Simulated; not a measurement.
# MgF2 (P4_2/mnm): Mg_i (4-fold void), q = −1

Wanted: the geometry of Mg_i (4-fold void) at charge −1 in MgF2 (P4_2/mnm), and the states that it brings. We take a cell of 72 host atoms with 1 Mg put in.

Program: an electronic-structure code. Level of theory: plane-wave PAW DFT, PBEsol and r2SCAN; relaxation and single points of a defect supercell at fixed charge in a uniform background. Results are calculated unless marked as measured.

## Step 1: The starting structure

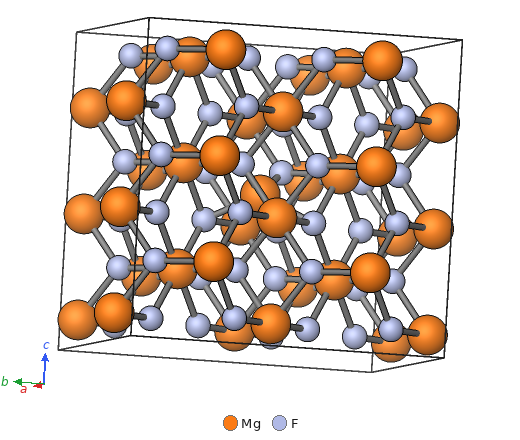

The starting structure, seen from a free direction (magnesium orange, fluorine light blue). Some periodic images of atoms are drawn too.

The cell holds 73 atoms: 25 Mg and 48 F. Its edges and angles: a = 9.279 Å, b = 9.279 Å, c = 9.191 Å, α = 90.0°, β = 90.0°, γ = 90.0°. It derives from MgF2 (space group P4_2/mnm). Nearest the centre at fractional (0.000, 0.250, 0.250): Mg73 at 0.00 Å, F6 at 1.84 Å, F45 at 1.84 Å, F40 at 1.84 Å, F11 at 1.84 Å, Mg26 at 2.44 Å, Mg8 at 2.44 Å, Mg37 at 2.44 Å. The cell carries charge −1.

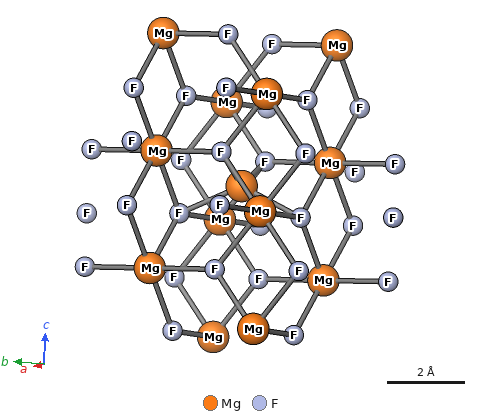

The atoms within 5 Å of the centre. Bonds to atoms that aren't drawn are left out.

As a file:

```xyz
73
Lattice="9.2787 0.0000 0.0000 0.0000 9.2787 0.0000 0.0000 0.0000 9.1909" Properties=species:S:1:pos:R:3 pbc="T T T"
Mg    2.3197    2.3197    1.5318
Mg    0.0000    0.0000    0.0000
F     3.2315    3.2315    0.0000
F     3.7276    0.9118    1.5318
F     1.4079    1.4079    0.0000
F     0.9118    3.7276    1.5318
Mg    2.3197    2.3197    4.5955
Mg    0.0000    0.0000    3.0636
F     3.2315    3.2315    3.0636
F     3.7276    0.9118    4.5955
F     1.4079    1.4079    3.0636
F     0.9118    3.7276    4.5955
Mg    2.3197    2.3197    7.6591
Mg    0.0000    0.0000    6.1273
F     3.2315    3.2315    6.1273
F     3.7276    0.9118    7.6591
F     1.4079    1.4079    6.1273
F     0.9118    3.7276    7.6591
Mg    2.3197    6.9591    1.5318
Mg    0.0000    4.6394    0.0000
F     3.2315    7.8709    0.0000
F     3.7276    5.5512    1.5318
F     1.4079    6.0472    0.0000
F     0.9118    8.3669    1.5318
Mg    2.3197    6.9591    4.5955
Mg    0.0000    4.6394    3.0636
F     3.2315    7.8709    3.0636
F     3.7276    5.5512    4.5955
F     1.4079    6.0472    3.0636
F     0.9118    8.3669    4.5955
Mg    2.3197    6.9591    7.6591
Mg    0.0000    4.6394    6.1273
F     3.2315    7.8709    6.1273
F     3.7276    5.5512    7.6591
F     1.4079    6.0472    6.1273
F     0.9118    8.3669    7.6591
Mg    6.9591    2.3197    1.5318
Mg    4.6394    0.0000    0.0000
F     7.8709    3.2315    0.0000
F     8.3669    0.9118    1.5318
F     6.0472    1.4079    0.0000
F     5.5512    3.7276    1.5318
Mg    6.9591    2.3197    4.5955
Mg    4.6394    0.0000    3.0636
F     7.8709    3.2315    3.0636
F     8.3669    0.9118    4.5955
F     6.0472    1.4079    3.0636
F     5.5512    3.7276    4.5955
Mg    6.9591    2.3197    7.6591
Mg    4.6394    0.0000    6.1273
F     7.8709    3.2315    6.1273
F     8.3669    0.9118    7.6591
F     6.0472    1.4079    6.1273
F     5.5512    3.7276    7.6591
Mg    6.9591    6.9591    1.5318
Mg    4.6394    4.6394    0.0000
F     7.8709    7.8709    0.0000
F     8.3669    5.5512    1.5318
F     6.0472    6.0472    0.0000
F     5.5512    8.3669    1.5318
Mg    6.9591    6.9591    4.5955
Mg    4.6394    4.6394    3.0636
F     7.8709    7.8709    3.0636
F     8.3669    5.5512    4.5955
F     6.0472    6.0472    3.0636
F     5.5512    8.3669    4.5955
Mg    6.9591    6.9591    7.6591
Mg    4.6394    4.6394    6.1273
F     7.8709    7.8709    6.1273
F     8.3669    5.5512    7.6591
F     6.0472    6.0472    6.1273
F     5.5512    8.3669    7.6591
Mg    0.0000    2.3197    2.2977
```

Known beforehand: the electronic dielectric constant, (2.03, 2.03, 2.06), and the static one, (5.73, 5.73, 4.84), from a response run on this crystal (DFPT, PBEsol) at that run's own cell.

The cell's shortest repeat is 9.2 Å.

Spin is on, and the cell's moment is fixed at 1 μB.

## Step 2: Relaxing the atoms, PBEsol

Random displacements of about 0.05 Å break the site symmetry at the start, so that the relaxation can reach a distorted minimum if there is one. Forces are taken at one point at (¼, ¼, ¼). The cell holds 1 electron more than the neutral one, with a uniform background that keeps it neutral on the whole. The electron count is odd, so at least one spin is unpaired; this run locks the moment at 1 μB.

qm1_M1.relax/input.yaml reads:

```yaml
crystal:
  lattice:
    - [4.63936861, 0.0, 0.0]
    - [0.0, 4.63936861, 0.0]
    - [0.0, 0.0, 3.06364118]
  atoms:
    - { symbol: Mg, position: [0.5, 0.5, 0.5] }
    - { symbol: Mg, position: [0.0, 0.0, 0.0] }
    - { symbol: F, position: [0.69653738, 0.69653738, 0.0] }
    - { symbol: F, position: [0.80346262, 0.19653738, 0.5] }
    - { symbol: F, position: [0.30346262, 0.30346262, 0.0] }
    - { symbol: F, position: [0.19653738, 0.80346262, 0.5] }
  supercell: [2, 2, 3]
  defects: [{ interstitial: { symbol: Mg, position: [0.0, 0.25, 0.25] } }]
total_charge: -1
basis:
  ecutwfc: 420
  xc_grid: 2
hamiltonian:
  xc: pbesol
  pseudopotentials: { kind: paw, paw: { folder: soft_1 }, xc_functional: pbe }
kpoints:
  mp_grid: { grid: [1, 1, 1], shift: [0.25, 0.25, 0.25] }
magnetization:
  spin_polarized: true
  initial_magnetization: 1
  spin_locking: { lock_magnetization: hard }
scf:
  occupations: { method: fixed }
  max_iter: 60
output:
  forces: true
  charged_corrections: { epsilon: [2.03, 2.03, 2.06], static_epsilon: [5.73, 5.73, 4.84] }
relax:
  f_tol: 0.02
  max_steps: 80
  random_displacement: { amplitude: 0.05, seed: 7787 }
checkpoint:
  write: "../qm1_M1.relax.run"
  compress: false
  write_wavefunctions: true
  write_every: 100000
```

Command:

```
dft run input.yaml --threads 8 --pin off --max-ram 15073MiB --backend cpu --events-out ev --progress --plain --runs-dir out
```

Numbers of over 12 decimals in the logs are rounded to 6 here.

Output:

```text
[... repeated set-up lines and file paths are left out, and long positions are rounded to six places ...]
Engine: dft, aarch64-unknown-linux-gnu
Pseudopotentials: kind: paw
Pseudopotential: Mg, paw, valence charge 10, recommended cutoff 420 eV (normal), soft_1/Mg.paw
Pseudopotential: F, paw, valence charge 7, recommended cutoff 420 eV (normal), soft_1/F.paw
Functional definition: PBEsol
  exchange = pbesol_x
  correlation = pbesol_c
Crystal: 73 atoms, lattice volume = 791.292 Å³
Basis set: ecut = 420 eV, 15483 PW (Γ), exchange–correlation on 128×128×128 points (8 copies of the dense FFT grid, shifted against one another)
Bands: 367, of which v1, the nominal top of the filled ones, is band 294 counted from 1 (293 counted from 0)
Symmetry: 1 space group operations
k-points: 1
Non-local potential: Mg, projectors of the file, l = 0: 3, l = 1: 2, l = 2: 1
Non-local potential: F, projectors of the file, l = 0: 2, l = 1: 2, l = 2: 1
PAW form: soft (Blöchl's): semilocal exchange-correlation on the pseudo side does not see the compensation charge
PAW frozen core: Mg, regenerated for the run's functional, and the local potential with it (the file was generated under x = pbe(κ = 0.804, μ = 0.219515), c = pbe(β = 0.066725))
PAW frozen core: F, regenerated for the run's functional, and the local potential with it (the file was generated under x = pbe(κ = 0.804, μ = 0.219515), c = pbe(β = 0.066725))
PAW one-centre angular grid: Mg, 110 points (default); XC on 64 Gauss nodes
PAW one-centre angular grid: F, 110 points (default); XC on 64 Gauss nodes
Initial density: superposition of atomic densities (chi_scale 0.1, normalization cell, long waves kept (reshape's long-wave potential 0.65 eV rms))
Starting moments: Σ|m| = 1 μB on 73 of 73 sites
Initial wavefunctions: pseudopotential atomic-orbital guess
Functional: x = pbesol(κ = 0.804, μ = 0.123457), c = pbesol(β = 0.046)
SCF iter   1: F=—  HF=-86355.101504 eV  |F-HF|=—  |Δ(HF+E_count)|=         —  Δρ=6.18e-2 (↑6.11e-2 ↓6.18e-2)  dr2=9.42e1  dr2_m=8.10e-2  M=1.000 μB ∫|m|=1.019 μB  β_m=0.30  ethr=3.10e-3  ⟨swp⟩=5.0  Hψ=2478  notcnv=0  defer=142
preconditioner: auto → Resta (q_TF=auto, 2.596 Å⁻¹)  ε∞=3.7  [insulator: Δε(μ)=0.201 eV  Ē_g=13.668 eV  n_scr=250 (ndim 8)  ℏωp=22.5 eV  f_vac=0.005  ε∞_Penn≈3.7]
spin=Collinear: Resta preconditioning applied to the charge; magnetization (m = ρ↑ − ρ↓) channel mixes plain (no charge-response kernel on spin).
SCF iter   2: F=—  HF=-86334.242816 eV  |F-HF|=—  |Δ(HF+E_count)|=    2.09e1  Δρ=3.51e-2 (↑3.40e-2 ↓3.51e-2)  dr2=3.41e1  dr2_m=1.17e-2  M=1.000 μB ∫|m|=1.015 μB  β_m=0.48  ethr=3.10e-3  ⟨swp⟩=3.0  Hψ=1337  notcnv=0  defer=140
SCF iter   3: F=—  HF=-86325.069607 eV  |F-HF|=—  |Δ(HF+E_count)|=    9.17e0  Δρ=1.12e-2 (↑1.07e-2 ↓1.12e-2)  dr2=4.48e0  dr2_m=2.70e-3  M=1.000 μB ∫|m|=1.016 μB  β_m=0.64  ethr=3.10e-3  ⟨swp⟩=3.0  Hψ=1339  notcnv=0  defer=142
SCF iter   4: F=—  HF=-86323.911681 eV  |F-HF|=—  |Δ(HF+E_count)|=    1.16e0  Δρ=2.69e-3 (↑2.61e-3 ↓2.69e-3)  dr2=2.63e-1  dr2_m=2.56e-4  M=1.000 μB ∫|m|=1.027 μB  β_m=0.72  ethr=7.63e-4  ⟨swp⟩=2.0  Hψ=1383  notcnv=0  defer=142
SCF iter   5: F=—  HF=-86323.882828 eV  |F-HF|=—  |Δ(HF+E_count)|=   2.89e-2  Δρ=1.31e-3 (↑1.27e-3 ↓1.31e-3)  dr2=3.69e-2  dr2_m=3.62e-5  M=1.000 μB ∫|m|=1.029 μB  β_m=0.72  ethr=4.49e-5  ⟨swp⟩=3.0  Hψ=995  notcnv=0  defer=143
SCF iter   6: F=—  HF=-86323.886078 eV  |F-HF|=—  |Δ(HF+E_count)|=   3.25e-3  Δρ=5.14e-4 (↑5.14e-4 ↓5.08e-4)  dr2=5.89e-3  dr2_m=5.73e-6  M=1.000 μB ∫|m|=1.029 μB  β_m=0.77  ethr=6.29e-6  ⟨swp⟩=2.0  Hψ=991  notcnv=0  defer=143
SCF iter   7: F=—  HF=-86323.890799 eV  |F-HF|=—  |Δ(HF+E_count)|=   4.72e-3  Δρ=9.74e-5 (↑9.74e-5 ↓9.66e-5)  dr2=3.42e-4  dr2_m=3.54e-7  M=1.000 μB ∫|m|=1.029 μB  β_m=0.89  ethr=1.00e-6  ⟨swp⟩=2.0  Hψ=1123  notcnv=0  defer=143
SCF iter   8: F=—  HF=-86323.891178 eV  |F-HF|=—  |Δ(HF+E_count)|=   3.79e-4  Δρ=5.05e-5 (↑5.05e-5 ↓5.01e-5)  dr2=4.95e-5  dr2_m=5.69e-8  M=1.000 μB ∫|m|=1.029 μB  β_m=0.82  ethr=5.83e-8  ⟨swp⟩=2.0  Hψ=1187  notcnv=0  defer=143
SCF iter   9: F=-86323.891183 eV  HF=-86323.891184 eV  |F-HF|=7.09e-7  |Δ(HF+E_count)|=   6.01e-6  Δρ=1.90e-5 (↑1.90e-5 ↓1.86e-5)  dr2=7.11e-6  dr2_m=2.28e-8  M=1.000 μB ∫|m|=1.029 μB  ethr=1.70e-9  ⟨swp⟩=4.0  Hψ=2303  notcnv=0
SCF 1 converged in 9 iterations: F = -86323.891183 eV  dr2 = 7.11e-6
  greatest PAW one-centre occupation: 1.000 electrons in one spin orbital (limit 2), on the Mg atom at site 72 (counted from 0), in its partial waves of l = 1
relax step   1: F+E_penalty+E_count = -86323.89118325 eV  Δ(F+E_penalty+E_count) = +0.000e0 eV  max|allowed force component| = 3.276e0 eV/Å  Δτ_max = 0.0000 Å  (9 SCF iters, dr2 threshold 1.00e-5 eV, accepted)
[... the SCF cycles and remarks between the steps are left out from here to the last step ...]
relax step   2: F+E_penalty+E_count = -86325.41646406 eV  Δ(F+E_penalty+E_count) = -1.525e0 eV  max|allowed force component| = 2.166e0 eV/Å  Δτ_max = 0.0937 Å  (5 SCF iters, dr2 threshold 1.00e-4 eV, accepted)
relax step   3: F+E_penalty+E_count = -86326.84576598 eV  Δ(F+E_penalty+E_count) = -1.429e0 eV  max|allowed force component| = 3.569e-1 eV/Å  Δτ_max = 0.1968 Å  (6 SCF iters, dr2 threshold 1.00e-4 eV, accepted)
relax step   4: F+E_penalty+E_count = -86327.05922721 eV  Δ(F+E_penalty+E_count) = -2.135e-1 eV  max|allowed force component| = 2.206e-1 eV/Å  Δτ_max = 0.2000 Å  (8 SCF iters, dr2 threshold 7.96e-6 eV, accepted)
relax step   5: F+E_penalty+E_count = -86327.11062906 eV  Δ(F+E_penalty+E_count) = -5.140e-2 eV  max|allowed force component| = 4.198e-1 eV/Å  Δτ_max = 0.1499 Å  (8 SCF iters, dr2 threshold 3.04e-6 eV, accepted)
relax step   6: F+E_penalty+E_count = -86327.19500546 eV  Δ(F+E_penalty+E_count) = -8.438e-2 eV  max|allowed force component| = 2.917e-1 eV/Å  Δτ_max = 0.0675 Å  (5 SCF iters, dr2 threshold 6.73e-5 eV, accepted)
relax step   7: F+E_penalty+E_count = -86327.29497800 eV  Δ(F+E_penalty+E_count) = -9.997e-2 eV  max|allowed force component| = 2.447e-1 eV/Å  Δτ_max = 0.2000 Å  (6 SCF iters, dr2 threshold 4.11e-5 eV, accepted)
relax step   8: F+E_penalty+E_count = -86327.33739224 eV  Δ(F+E_penalty+E_count) = -4.241e-2 eV  max|allowed force component| = 1.151e-1 eV/Å  Δτ_max = 0.0512 Å  (5 SCF iters, dr2 threshold 2.89e-5 eV, accepted)
relax step   9: F+E_penalty+E_count = -86327.39762664 eV  Δ(F+E_penalty+E_count) = -6.023e-2 eV  max|allowed force component| = 1.404e-1 eV/Å  Δτ_max = 0.2000 Å  (8 SCF iters, dr2 threshold 2.93e-6 eV, accepted)
[...]
relax step  28: F+E_penalty+E_count = -86327.77752869 eV  Δ(F+E_penalty+E_count) = -2.240e-2 eV  max|allowed force component| = 1.024e-1 eV/Å  Δτ_max = 0.0975 Å  (8 SCF iters, accepted)
relax step  29: F+E_penalty+E_count = -86327.78242229 eV  Δ(F+E_penalty+E_count) = -4.894e-3 eV  max|allowed force component| = 2.689e-2 eV/Å  Δτ_max = 0.1000 Å  (6 SCF iters, dr2 threshold 2.50e-6 eV, accepted)
relax step  30: F+E_penalty+E_count = -86327.78334327 eV  Δ(F+E_penalty+E_count) = -9.210e-4 eV  max|allowed force component| = 3.000e-2 eV/Å  Δτ_max = 0.0493 Å  (6 SCF iters, accepted)
relax step  31: F+E_penalty+E_count = -86327.78381489 eV  Δ(F+E_penalty+E_count) = -4.716e-4 eV  max|allowed force component| = 2.238e-2 eV/Å  Δτ_max = 0.0078 Å  (5 SCF iters, accepted)
relax step  32: F+E_penalty+E_count = -86327.77520870 eV  Δ(F+E_penalty+E_count) = +8.606e-3 eV  max|allowed force component| = 2.063e-1 eV/Å  Δτ_max = 0.0807 Å  (8 SCF iters, rejected (line search))
relax step  33: F+E_penalty+E_count = -86327.78467903 eV  Δ(F+E_penalty+E_count) = -8.641e-4 eV  max|allowed force component| = 1.441e-2 eV/Å  Δτ_max = 0.0367 Å  (8 SCF iters, accepted)
relax step  34: F+E_penalty+E_count = -86327.78531182 eV  Δ(F+E_penalty+E_count) = -6.328e-4 eV  max|allowed force component| = 1.381e-2 eV/Å  Δτ_max = 0.0514 Å  (6 SCF iters, accepted)
SCF iter   1: F=—  HF=-86327.784855 eV  |F-HF|=—  |Δ(HF+E_count)|=         —  Δρ=6.09e-4 (↑6.09e-4 ↓6.07e-4)  dr2=6.15e-3  dr2_m=6.14e-6  M=1.000 μB ∫|m|=1.025 μB  β_m=0.30  ethr=1.14e-5  ⟨swp⟩=5.0  Hψ=1660  notcnv=0  defer=143
SCF iter   2: F=—  HF=-86327.784103 eV  |F-HF|=—  |Δ(HF+E_count)|=   7.53e-4  Δρ=4.17e-4 (↑4.17e-4 ↓4.15e-4)  dr2=2.75e-3  dr2_m=3.02e-6  M=1.000 μB ∫|m|=1.025 μB  β_m=0.60  ethr=1.05e-6  ⟨swp⟩=2.0  Hψ=1076  notcnv=0  defer=143
SCF iter   3: F=—  HF=-86327.783651 eV  |F-HF|=—  |Δ(HF+E_count)|=   4.52e-4  Δρ=5.27e-5 (↑5.20e-5 ↓5.27e-5)  dr2=4.28e-5  dr2_m=5.01e-8  M=1.000 μB ∫|m|=1.025 μB  β_m=0.64  ethr=4.68e-7  ⟨swp⟩=2.0  Hψ=1125  notcnv=0  defer=143
SCF iter   4: F=—  HF=-86327.785512 eV  |F-HF|=—  |Δ(HF+E_count)|=   1.86e-3  Δρ=1.95e-5 (↑1.92e-5 ↓1.95e-5)  dr2=7.28e-6  dr2_m=5.55e-9  M=1.000 μB ∫|m|=1.025 μB  β_m=0.69  ethr=7.30e-9  ⟨swp⟩=2.0  Hψ=1137  notcnv=0  defer=134
SCF iter   5: F=—  HF=-86327.785513 eV  |F-HF|=—  |Δ(HF+E_count)|=   9.17e-7  Δρ=4.16e-6 (↑4.12e-6 ↓4.16e-6)  dr2=4.47e-7  dr2_m=4.24e-10  M=1.000 μB ∫|m|=1.025 μB  β_m=0.81  ethr=1.24e-9  ⟨swp⟩=2.0  Hψ=1121  notcnv=0  defer=134
SCF iter   6: F=-86327.785513 eV  HF=-86327.785513 eV  |F-HF|=5.38e-9  |Δ(HF+E_count)|=   1.04e-7  Δρ=1.55e-6 (↑1.55e-6 ↓1.55e-6)  dr2=4.96e-8  dr2_m=3.88e-11  M=1.000 μB ∫|m|=1.025 μB  ethr=1.70e-11  ⟨swp⟩=4.0  Hψ=2064  notcnv=0
SCF 35 converged in 6 iterations: F = -86327.785513 eV  dr2 = 4.96e-8
relax step  35: F+E_penalty+E_count = -86327.78551337 eV  Δ(F+E_penalty+E_count) = -2.015e-4 eV  max|allowed force component| = 1.368e-2 eV/Å  Δτ_max = 0.0411 Å  (6 SCF iters, accepted)
NSCF: frozen V_eff on 1 k-points
the band table was solved once a step of the walk had ended and its energy, with any forces and stress, was formed, with the checks that follow a solve (2917 applications of the Hamiltonian). They found nothing against the state; [...]
SCF converged after 6 iterations
Stability checked in part: among states of this total moment the steps that led to this state did not find it unstable. No probe was made; neither looks for a lower state of another moment (fixed_total_moment; see scf.lower_state_search)
Magnetization: 1.0000 μB (294.0000 up, 293.0000 down)
Absolute magnetization: 1.0267 μB (∫|ρ↑−ρ↓|, with the PAW one-centre terms)
Spin contamination: 0.0004 ħ² per cell (⟨S²⟩ above its minimum at these occupations)
Per-site moments (μB) at R_I (Å): [(0.00289977, 0.828001), (0.00380076, 0.812855), (0.00199864, 0.812277), [... 70 left out ...]
Free energy (F): -86327.785513 eV
Harris-Foulkes:  -86327.785513 eV  (|F-HF|=5.38e-9)
Internal energy: -86327.785513 eV  (E = F + TS)
E sigma→0 (E₀):  -86327.785513 eV
Fermi energy:    10.013758 (↑ 10.013758, ↓ 8.136272) eV
--- Per-component energies (eV) ---
  E_band       = -10086.415881
  E_kinetic    = 11349.723001
  E_local      = -67470.169143  (includes V_loc(G=0)·N_el)
  E_nonlocal   = 9088.095962
  E_hartree    = 23557.052456
  E_xc         = -4349.114610
  E_vxc        = -5618.575559  (∫ρ·V_xc dr)
  E_paw        = -16763.114423  (= ΣΔE_a)
  E_vpaw       = -4549.629481  (= ΣTr[D̂ρ^β])
  E_aug_tail   = 0.029093  (compensation charges beyond the density's cutoff)
  E_ewald      = -41743.796654
  E_core_change = 3.508806  (= ΣΔE_core)
  E_smearing   = -0.000000  (= −TS)
  E_closure    = 0.000000  (closes the sum)
  E_deformation_potential = -13.139090  (in the stress; not in F)
  Σ components = -86327.785513   (vs F -86327.785513, Δ=0.00e0)
--- Forces (eV/Å), atoms counted from 1 ---
  atom   1  Mg     0.00088804     0.00105645     0.00038600
  atom   2  Mg     0.00093212     0.00216662     0.00209567
  [... 3 atoms left out ...]
  atom   6  F      0.00340308     0.00018655    -0.00061016
  [... 1 atom left out ...]
  atom   8  Mg     0.00481834    -0.00134628    -0.00300081
  [... 2 atoms left out ...]
  atom  11  F     -0.00357885     0.01119852    -0.00962257
  atom  12  F      0.00056667    -0.00527524    -0.00294907
  [... 13 atoms left out ...]
  atom  26  Mg     0.00070170    -0.00621498     0.00032206
  [... 10 atoms left out ...]
  atom  37  Mg     0.00114779    -0.00326280     0.00370465
  [... 2 atoms left out ...]
  atom  40  F     -0.00015908    -0.00030465    -0.00061481
  [... 4 atoms left out ...]
  atom  45  F     -0.00147075     0.00332473     0.00048725
  [... 27 atoms left out ...]
  atom  73  Mg     0.00091715    -0.00690161    -0.00110032
  max |Σ_I F_I| component: 2.85e-5 eV/Å
--- Charged-cell corrections in eV (Makov–Payne, q = -1.000 e, ε = [5.730, 5.730, 4.840]) ---
  F (periodic)     = -86327.785513  (uncorrected; the corrections below are reported, never added to it)
  E_corr1          = +0.406973  (monopole, q²α_M/2ε̄L, of the cell on which ε is isotropic)
  F Makov-Payne    = -86327.378541  (F + E_corr1; no measured alignment; for a localised charge, not one spread in a band: unchecked)
  no potential alignment in this run, which stands beside a crystal: run the host's input off dft write-host-input, and read the two finished runs by dft place-levels (neither reads a slab, a wire or a sheet, whose cell leaves a vacuum)
--- Band table (eV) ---
  k-point 0 ↑: bands = ["-68.3089", "-68.2609", "-68.2397", "-68.1807", [... 359 left out ...] "18.0309", "18.0821", "18.1134", "18.1846"]
  k-point 0 ↓: bands = ["-68.3064", "-68.2567", "-68.2357", "-68.1752", [... 359 left out ...] "18.0890", "18.1377", "18.1752", "18.2454"]
--- Relaxed structure (35 steps of the walk, 32 accepted, 0 SCFs on fresh bases) ---
  F+E_penalty+E_count = -86327.78551337 eV   max|allowed force component| = 1.368e-2 eV/Å
  atoms:
    - { symbol: Mg, position: [0.251066, 0.267491, 0.168066] }
    - { symbol: Mg, position: [-0.001445, 0.004206, -0.001356] }
    [... 3 atoms left out ...]
    - { symbol: F, position: [0.116542, 0.439215, 0.150498] }
    [... 1 atom left out ...]
    - { symbol: Mg, position: [0.029723, -0.149962, 0.334520] }
    [... 2 atoms left out ...]
    - { symbol: F, position: [0.142426, 0.016204, 0.346907] }
    - { symbol: F, position: [0.114054, 0.434997, 0.512810] }
    [... 13 atoms left out ...]
    - { symbol: Mg, position: [0.011181, 0.492958, 0.331653] }
    [... 10 atoms left out ...]
    - { symbol: Mg, position: [0.740236, 0.251149, 0.160606] }
    [... 2 atoms left out ...]
    - { symbol: F, position: [0.895442, 0.103212, 0.163127] }
    [... 4 atoms left out ...]
    - { symbol: F, position: [0.849451, 0.341840, 0.332537] }
    [... 27 atoms left out ...]
    - { symbol: Mg, position: [0.011935, 0.171677, 0.331186] }
```

It took 8.1 min on 8 threads of Arm Neoverse V1, shared host; peak memory 3.3 GiB; 62 min of CPU time.

[end of part 1 of 3]

[Logs are printed without paths, hosts, clocks, repeated set-up lines and the standing remarks that a program may print on its own settings, such as how far it seeks lower states.]

[Hosts, paths, dates, database ids (printed as entryN), source tags and the programs' standing remarks are cut or masked in the printed files.]

[A defect's name tells the site on which it was built; relaxed atoms can leave that site.]

[For some hosts the program warned that the k-mesh of the response run may be too coarse for force constants and the static dielectric constant; such warnings are not shown here.]
